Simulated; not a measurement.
**GeB2H3OF: trial inputs and their diagnosis**

Aim: try 3 inputs for GeB2H3OF as typed, read how each ends, and find what has to change.

Method: the settings change from run to run; program: unnamed code, Gaussian basis.

## (1) The molecule

The geometry comes from an earlier relaxation with PBE0-D4/def2-TZVP; it is a stationary point, not always the lowest conformer.

SMILES `FB1[BH][GeH2][O]1`, 8 atoms, charge 0, spin multiplicity 1.

Atoms are counted from 1 here; the program's logs count them from 0.

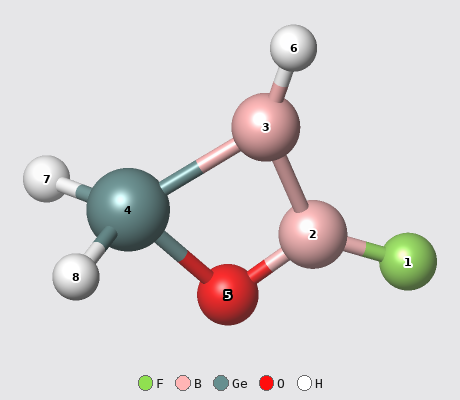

The structure; fluorine green, boron pink, germanium teal, oxygen red, hydrogen white; atoms are numbered from 1 in the order of the file.

## (2) Input 1

Input file in.yaml:

```yaml
crystal:
  periodic: [false, false, false]
  atoms:
    - {symbol: F, position_ang: [2.228561, 0.429094, 1.366219]}
    - {symbol: B, position_ang: [1.131095, 0.198557, 0.659120]}
    - {symbol: B, position_ang: [-0.546297, 0.571052, 0.924976]}
    - {symbol: Ge, position_ang: [-0.659165, -0.395507, -0.898339]}
    - {symbol: h, position_ang: [1.174427, -0.446938, -0.528808]}
    - {symbol: H, position_ang: [-1.279465, 1.089672, 1.701760]}
    - {symbol: H, position_ang: [-0.828178, 0.349690, -2.233332]}
    - {symbol: H, position_ang: [-1.128878, -1.852619, -1.047297]}
basis:
  gaussian: {orbitals: def2-TZVP, fitting: {mean_field: def2-universal-jkfit}}
hamiltonian: {xc: {name: rPW86-PBE}, dispersion: d3bjatm}
scf: {lower_state_search: light}
output: {forces: true}
```

Run with:

```
$ dft run in.yaml --threads 4 --pin off --events-out ev --progress --plain --max-ram 10444MiB
```

The log of the run:

```text
Error: YAML parse error: error: line 8 column 16: `h` is not an element symbol (H … Og, case-exact)
  --> <input>:8:16
   |
 6 |     - {symbol: B, position_ang: [-0.546297, 0.571052, 0.924976]}
 7 |     - {symbol: Ge, position_ang: [-0.659165, -0.395507, -0.898339]}
 8 |     - {symbol: h, position_ang: [1.174427, -0.446938, -0.528808]}
   |                ^ `h` is not an element symbol (H … Og, case-exact)
 9 |     - {symbol: H, position_ang: [-1.279465, 1.089672, 1.701760]}
10 |     - {symbol: H, position_ang: [-0.828178, 0.349690, -2.233332]}
   |
```

Wall time 0.05 s (4 threads of Arm Neoverse V2, shared host).

What is wrong: Refused before any calculation. An element symbol is wrong. Cure: correct the symbol.

## (3) Input 2

Input file in.yaml:

```yaml
crystal:
  periodic: [false, false, false]
  atoms:
    - {symbol: F, position_ang: [2.151147, 0.348402, 1.377503]}
    - {symbol: B, position_ang: [1.096149, 0.208288, 0.725009]}
    - {symbol: B, position_ang: [-0.659653, 0.404589, 0.960695]}
    - {symbol: Ge, position_ang: [-0.914632, -0.459963, -1.036934]}
    - {symbol: O, position_ang: [0.949149, -0.687105, -0.680860]}
    - {symbol: H, position_ang: [-1.305718, 1.024026, 1.743532]}
    - {symbol: H, position_ang: [-0.513403, 0.330395, -2.511014]}
    - {symbol: H, position_ang: [-1.304154, -1.821555, -1.090021]}
basis:
  gaussian: {orbitals: aug-cc-pVTZ, fitting: {mean_field: def2-universal-jkfit}}
hamiltonian: {xc: {name: PBE0}, dispersion: rvv10}
scf: {lower_state_search: off}
output: {forces: true}
```

Launched as before.

The log of the run:

```text
Error: inconsistent input (hamiltonian.dispersion, hamiltonian.xc): `dispersion: rvv10` has no transferable b for PBE exchange — Sabatini et al. (2013) fitted b=6.3 to rPW86, and the PBE refits of Peng & Perdew (2017) are task-dependent (b=6.6 S22 / b=10.0 layered). Use `xc: {exchange: rpw86, correlation: pbe}` for the original rVV10 or `xc: r2scan` for the r²SCAN+rVV10 pairing
```

Run time: 0.05 s. Hardware: 4 threads of Arm Neoverse V2, shared host.

Diagnosis: The program refused the input. The dispersion term doesn't go with the functional. Its coordinates are also moved off the relaxed structure. Fix: leave the dispersion key out, or pick one that has parameters for this functional.

## (4) Input 3

Input file in.yaml:

```yaml
crystal:
  periodic: [false, false, false]
  atoms:
    - {symbol: F, position_ang: [2.228561, 0.429094, 1.366219]}
    - {symbol: B, position_ang: [1.131095, 0.198557, 0.659120]}
    - {symbol: B, position_ang: [-0.546297, 0.571052, 0.924976]}
    - {symbol: Ge, position_ang: [-0.659165, -0.395507, -0.898339]}
    - {symbol: O, position_ang: [1.174427, -0.446938, -0.528808]}
    - {symbol: H, position_ang: [-1.279465, 1.089672, 1.701760]}
    - {symbol: H, position_ang: [-0.828178, 0.349690, -2.233332]}
    - {symbol: H, position_ang: [-1.128878, -1.852619, -1.047297]}
basis:
  gaussian: {orbitals: "6-31G*"}
magnetization: {spin_polarized: true, initial_magnetization: 1}
hamiltonian: {xc: {name: revPBE0}, dispersion: d3bjatm}
```

Launched as before.

The log of the run:

```text
Error: a molecule whose nuclei and cores have a total charge of 62 cannot have a net charge of 0 together with 1 unpaired electrons
```

It took 0.05 s on 4 threads of Arm Neoverse V2, shared host.

Diagnosis: The program refused the input. The number of unpaired electrons doesn't fit the electron count. To mend it, make charge and initial_magnetization agree: an even electron count takes an even number of unpaired electrons.

## (5) How the tries ended

```csv
input,level,ended,cause,time
1,rPW86-PBE/def2-TZVP,refused,an element symbol is wrong,0.05 s
2,PBE0/aug-cc-pVTZ,refused,the dispersion term doesn't go with the functional,0.05 s
3,revPBE0/6-31G*,refused,the number of unpaired electrons doesn't fit the electron count,0.05 s
```

In words: 3 refused. A refusal costs no computing time.
